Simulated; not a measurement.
# GaH₃+ (doublet): from Hartree-Fock to the top rungs at distance Ga1–H3 = 2.118 Å, cc-pVDZ, part 2 of 2

Gaussian basis; cc-pVDZ, core rule «outside noble gas», up to 14 orbitals frozen. Earlier steps stand in the parts before.

## 8. CCSDT(Q) on UHF

Input file in.yaml:

```yaml
crystal:
  periodic: [false, false, false]
  atoms:
    - {symbol: Ga, position_ang: [0.000000, 0.024686, 0.008093]}
    - {symbol: H, position_ang: [0.000000, -2.047905, 0.008093]}
    - {symbol: H, position_ang: [0.000000, 0.193492, -2.103169]}
    - {symbol: H, position_ang: [0.000000, 0.146791, 1.535263]}
basis:
  gaussian: {orbitals: cc-pVDZ}
total_charge: 1
magnetization: {spin_polarized: true, initial_magnetization: 1}
correlation: {method: ccsdt_q, electrons: outside_noble_gas}
```

On the command line:

```
$ dft run in.yaml --threads 1 --pin off --events-out ev --progress --plain --max-ram 2393MiB
```

Output, shortened:

```text
Functional definition: HF
  name "HF"
  cite "Fock, Z. Phys. 61, 126 (1930) doi:10.1007/BF01340294"
  parent pbe
[...]
816 factors; integrals over basis functions are off by at most 2.1e-7 eV
[...]
mean field -52369.21980443 eV, -1924.5333306806 hartree, gradient 1.4e-6 eV, S^2 1.007966; 4 other end points of the search recorded, 0 dependent functions left out
determinant -52369.21980443 eV, -1924.5333306806 hartree, with singles and doubles -52371.29091554 eV, -1924.6094426103 hartree
determinant -52367.44812642 eV, -1924.4682227147 hartree, with singles and doubles -52369.21025007 eV, -1924.5329795643 hartree
determinant -52367.44414586 eV, -1924.4680764318 hartree, with singles and doubles -52369.27105365 eV, -1924.5352140548 hartree
determinant -52366.78747248 eV, -1924.4439441302 hartree, with singles and doubles -52369.08805523 eV, -1924.5284889867 hartree
14 core orbitals not correlated: weight in the atoms' cores, before any rotation towards them, 0.998 or more for the frozen orbitals, at most 0.001 for the correlated occupied ones
reference -52369.21980443 eV, -1924.5333306806 hartree; 3, 2 occupied and 25, 26 virtual orbitals, 816 factors
second order -1.26873688 eV of doubles, -0.00000000 eV of singles
cycle   1  -1.60526859 eV  change   -3.4e-1 eV  update   6.9e-2
[...]
cycle  21  -2.13439772 eV  change    2.0e-7 eV  update   3.8e-7
perturbative correction -0.00167314 eV, -0.0000614869 hartree
Total energy: -52371.35587529 eV, -1924.6118298370 hartree
```

Wall time 7 s (1 thread of Arm Neoverse V1, shared host).

From the report: ⟨S²⟩ of the determinant 1.008 (pure doublet: 0.75); correlation -2.1361 eV; T1 0.082; largest double amplitude 0.19.

## 9. CASSCF and MRCISD+Q, 3 electrons in 3 orbitals

in.yaml: that of step 8 with these lines changed.

```diff
@@ -10,3 +10,3 @@
 total_charge: 1
-magnetization: {spin_polarized: true, initial_magnetization: 1}
-correlation: {method: ccsdt_q, electrons: outside_noble_gas}
+magnetization: {spin_polarized: false, initial_magnetization: 1}
+correlation: {method: fic_mrcisd_q, electrons: outside_noble_gas, active_space: {window: {electrons: 3, orbitals: 3}}}
```

Same command.

Output, shortened:

```text
Functional definition: HF
  name "HF"
  cite "Fock, Z. Phys. 61, 126 (1930) doi:10.1007/BF01340294"
  parent pbe
[...]
450 factors; integrals over basis functions are off by at most 1.4e-3 eV
[...]
mean field -52369.06898339 eV, -1924.5277881096 hartree, gradient 1.9e-6 eV, S^2 0.750000; 1 other end points of the search recorded, 0 dependent functions left out
reference -52369.06898339 eV, -1924.5277881096 hartree; 17, 16 occupied and 25, 26 virtual orbitals, 450 factors
state -52369.91163353 eV, -1924.5587549312 hartree
contracted CI cycle   1: correlation 0.00000000 eV, 0.0000000000 hartree, residual 7.95e0 eV
contracted CI cycle   2: correlation -1.30248819 eV, -0.0478655583 hartree, residual 1.62e0 eV
contracted CI cycle   3: correlation -1.36981023 eV, -0.0503395975 hartree, residual 6.16e-1 eV
contracted CI cycle   4: correlation -1.38121849 eV, -0.0507588432 hartree, residual 2.72e-1 eV
contracted CI cycle   5: correlation -1.38346616 eV, -0.0508414435 hartree, residual 1.04e-1 eV
contracted CI cycle   6: correlation -1.38377399 eV, -0.0508527560 hartree, residual 4.28e-2 eV
contracted CI cycle   7: correlation -1.38382033 eV, -0.0508544590 hartree, residual 1.70e-2 eV
contracted CI cycle   8: correlation -1.38382737 eV, -0.0508547179 hartree, residual 6.87e-3 eV
contracted CI cycle   9: correlation -1.38382872 eV, -0.0508547674 hartree, residual 2.67e-3 eV
contracted CI cycle  10: correlation -1.38382891 eV, -0.0508547744 hartree, residual 1.01e-3 eV
state -52369.91163353 eV, -1924.5587549312 hartree; corrected -52371.35799473 eV, -1924.6119077248 hartree
Total energy: -52371.35799473 eV, -1924.6119077248 hartree
```

It took 1.7 s on 1 thread of Arm Neoverse V1, shared host.

From the report: 9 determinants; active occupations 1.89, 1.00, 0.10.

## 10. CASSCF and NEVPT2, 3 electrons in 3 orbitals

in.yaml: that of step 9 with these lines changed.

```diff
@@ -11,2 +11,2 @@
 magnetization: {spin_polarized: false, initial_magnetization: 1}
-correlation: {method: fic_mrcisd_q, electrons: outside_noble_gas, active_space: {window: {electrons: 3, orbitals: 3}}}
+correlation: {method: sc_nevpt2, electrons: outside_noble_gas, active_space: {window: {electrons: 3, orbitals: 3}}}
```

Launched as before.

Output:

```text
Functional definition: HF
  name "HF"
  cite "Fock, Z. Phys. 61, 126 (1930) doi:10.1007/BF01340294"
  parent pbe
  exchange = exact_x
  correlation = 0
450 factors; integrals over basis functions are off by at most 1.4e-3 eV
mean field evaluation 1: about -52368.0491 eV, gradient 7.4e0 eV
mean field evaluation 2: about -52368.0543 eV, gradient 7.4e0 eV
mean field evaluation 4: about -52369.0418 eV, gradient 1.4e0 eV
mean field evaluation 8: about -52369.0690 eV, gradient 1.6e-3 eV
mean field evaluation 16: about -52367.7475 eV, gradient 5.9e-1 eV
mean field evaluation 32: about -52367.7475 eV, gradient 5.9e-1 eV
mean field -52369.06898339 eV, -1924.5277881096 hartree, gradient 1.9e-6 eV, S^2 0.750000; 1 other end points of the search recorded, 0 dependent functions left out
reference -52369.06898339 eV, -1924.5277881096 hartree; 17, 16 occupied and 25, 26 virtual orbitals, 450 factors
state -52369.91163353 eV, -1924.5587549312 hartree
state -52369.91163353 eV, -1924.5587549312 hartree; corrected -52370.89418380 eV, -1924.5948629878 hartree
Total energy: -52370.89418380 eV, -1924.5948629878 hartree
```

It took 1.5 s on 1 thread of Arm Neoverse V1, shared host.

From the report: 9 determinants; active occupations 1.89, 1.00, 0.10.

## 11. Full CI

in.yaml: that of step 10 with these lines changed.

```diff
@@ -11,2 +11,2 @@
 magnetization: {spin_polarized: false, initial_magnetization: 1}
-correlation: {method: sc_nevpt2, electrons: outside_noble_gas, active_space: {window: {electrons: 3, orbitals: 3}}}
+correlation: {method: fci, electrons: outside_noble_gas}
```

Same command.

Output:

```text
Functional definition: HF
  name "HF"
  cite "Fock, Z. Phys. 61, 126 (1930) doi:10.1007/BF01340294"
  parent pbe
  exchange = exact_x
  correlation = 0
816 factors; integrals over basis functions are off by at most 2.1e-7 eV
mean field evaluation 1: about -52368.0451 eV, gradient 7.4e0 eV
mean field evaluation 2: about -52368.0537 eV, gradient 7.4e0 eV
mean field evaluation 4: about -52369.0414 eV, gradient 1.4e0 eV
mean field evaluation 8: about -52369.0691 eV, gradient 1.6e-3 eV
mean field evaluation 16: about -52367.7476 eV, gradient 5.9e-1 eV
mean field evaluation 32: about -52367.7476 eV, gradient 5.9e-1 eV
mean field -52369.06905771 eV, -1924.5277908410 hartree, gradient 2.1e-6 eV, S^2 0.750000; 1 other end points of the search recorded, 0 dependent functions left out
14 core orbitals not correlated: weight in the atoms' cores, before any rotation towards them, 0.999 or more for the frozen orbitals, at most 0.001 for the correlated occupied ones
reference -52369.06905771 eV, -1924.5277908410 hartree; 3, 2 occupied and 25, 26 virtual orbitals, 816 factors
state -52371.35871725 eV, -1924.6119342770 hartree
Total energy: -52371.35871725 eV, -1924.6119342770 hartree
```

Wall time 4.9 s (1 thread of Arm Neoverse V1, shared host).

From the report: 630,336 determinants, symmetry A'.

## 12. How many determinants matter

Natural occupations of the FCI state about the gap (report; correlated orbitals 1 to 10): 1.949, 1.867, 1.003, 0.110, 0.019, 0.015, 0.012, 0.006, 0.005, 0.004. The count of effectively unpaired electrons, Σ n²(2 − n)², is 1.12; a single determinant of this spin has 1.

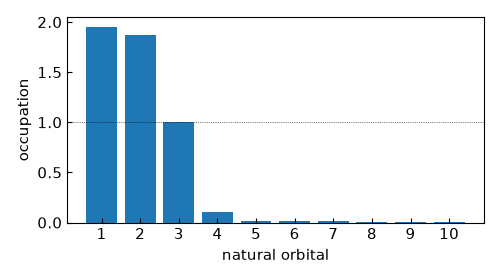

Natural occupations of the FCI state.

## 13. The ladder

The yardstick is full CI for this spin, exact in this basis with these frozen cores. Rows without a time are mean-field rows or come out of runs for another level: lower rungs of the coupled-cluster runs, CASSCF and MRCISD of the multireference runs, or the Hartree-Fock search. The times of RCCSD(T), UCCSD(T) include forces.

Differences are taken before rounding.

```tsv
method	energy from the lowest ROHF (kJ/mol)	from FCI (kJ/mol)	time
ROHF	0.0	+220.9	
UHF	-14.5	+206.4	
RMP2	-149.9	+71.0	
UMP2	-137.0	+84.0	
CISD	-208.4	+12.6	0.93 s
RCCSD	-214.5	+6.4	
UCCSD	-214.0	+6.9	
RCCSD(T)	-218.7	+2.2	2.1 s
UCCSD(T)	-218.2	+2.7	3.2 s
BCCD(T)	-218.9	+2.0	1.5 s
RCCSDT	-220.7	+0.2	
UCCSDT	-220.5	+0.4	
RCCSDT(Q)	-220.9	+0.1	5.5 s
UCCSDT(Q)	-220.7	+0.3	7 s
CASSCF pair	-81.3	+139.6	
NEVPT2 pair	-176.1	+44.8	1.5 s
MRCISD pair	-214.8	+6.1	
MRCISD+Q pair	-220.9	+0.1	1.7 s
FCI	-220.9	0	4.9 s
```

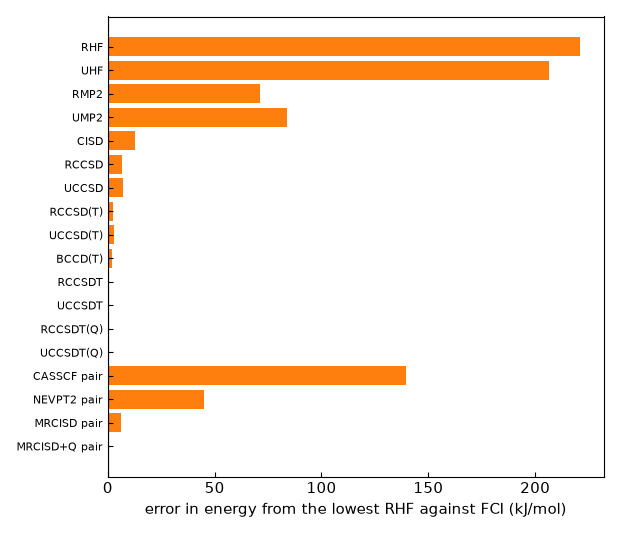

How far each level lands from FCI.

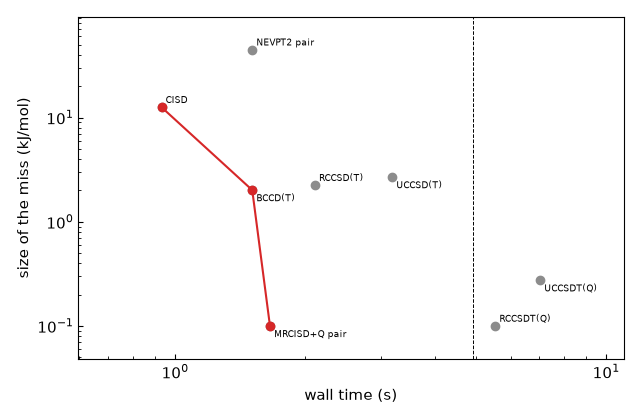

Accuracy for the time spent; red marks the levels that beat every quicker one drawn (of those quicker than the yardstick), and the dashed line is the time of FCI. Misses under 0.1 kJ/mol are drawn at that value. Times are from a shared host.

## 14. What came out

This closing draws on all 2 parts.

| quantity | value |
| --- | --- |
| FCI from the ROHF energy | -2.2897 eV |
| RMP2 from FCI | +71.0 kJ/mol |
| UMP2 from FCI | +84.0 kJ/mol |
| RCCSD from FCI | +6.4 kJ/mol |
| RCCSD(T) from FCI | +2.2 kJ/mol |
| UCCSD(T) from FCI | +2.7 kJ/mol |
| RCCSDT(Q) from FCI | +0.1 kJ/mol |
| UCCSDT(Q) from FCI | +0.3 kJ/mol |
| NEVPT2 pair from FCI | +44.8 kJ/mol |
| MRCISD+Q pair from FCI | +0.1 kJ/mol |
| levels within 1 kcal/mol (43 meV) | RCCSD(T), UCCSD(T), BCCD(T), RCCSDT, UCCSDT, RCCSDT(Q), UCCSDT(Q), MRCISD+Q pair |
| T1 diagnostic | 0.035 |
| effectively unpaired electrons | 1.12 |

**Reading.** RCCSD(T) misses by +2.2 kJ/mol, 1.0 % of the correlation energy. One determinant dominates. Of the multireference levels listed MRCISD+Q pair comes nearest in total energy (+0.1 kJ/mol), which doesn't show that its space is the better one. These misses are within one basis, not against nature; the frozen cores of restricted and unrestricted runs differ, which can shift their rows.

Levels on UHF freeze UHF's core orbitals, full CI those of ROHF, so the U rows can settle a little off it for that reason alone.

With open shells the CI space here admits some higher excitations, so it is larger than plain CISD.

For cost: MRCISD+Q pair gets within 0.1 kJ/mol in 1.7 s, where FCI took 4.9 s; the quickest level in the cost chart, CISD, takes 0.93 s and misses by 12.6 kJ/mol.
